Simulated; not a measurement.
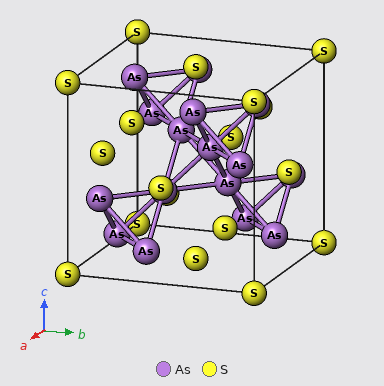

Shown here is a ball-and-stick view of the crystal, taken slightly off an axis. Lines trace the edges of the conventional unit cell. Cell: a = 7.73 Å, b = 7.73 Å, c = 7.73 Å, α = 90.00°, β = 90.00°, γ = 90.00°.

Origin of the cell: a structure type filled with these elements by a generator (whether the compound takes this form wasn't checked). Earlier steps of the study may have refined or changed the cell and positions. An electronic-structure calculation with the program was run on it.

**Explain the picture.**

It has the composition As₂S. It is face-centred cubic, space group Fd-3m (No. 227). Its structure type: cubic Laves phase (C15, MgCu₂ type). There are 24 atoms in the cell: 16 As, 8 S. By contacts within bonding range, the coordination numbers are As 6.

Results below were computed with DFT PBE, scalar-relativistic, plane waves, PAW; the settings were a 420 eV plane-wave basis, k-points about 0.18 Å⁻¹ apart, Gaussian smearing of 0.1 eV, no spin polarisation.

**Is it conducting or gapped at this level?**

A metal: bands cross the Fermi level.

**What net charge does each kind of atom have (Bader)?**

As +0.23 e; S -0.46 e.

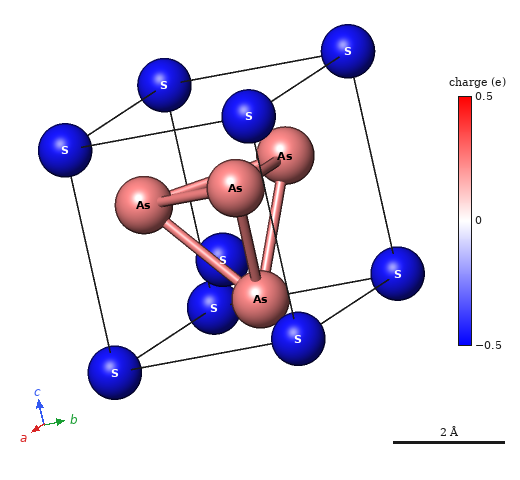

The atoms coloured by those charges. The run's cell of 6 atoms is drawn, so axes and origin can differ from the first picture.

**Does the calculation find this structure at rest?**

Yes. All forces vanish to within 0.01 eV/Å. The pressure is 0.0 GPa, close to zero.

The PBE single point behind this (6 atoms in its input) needed 22 s of wall time on one thread of AMD EPYC 9R45 (Zen 5), with a peak memory of 0.61 GiB. The command was `dft run input.yaml --threads 1 --pin off --max-ram 2560MiB --backend cpu --events-out ev --progress --plain --runs-dir out`. The host was shared, so the time is rough. The program was a development build.
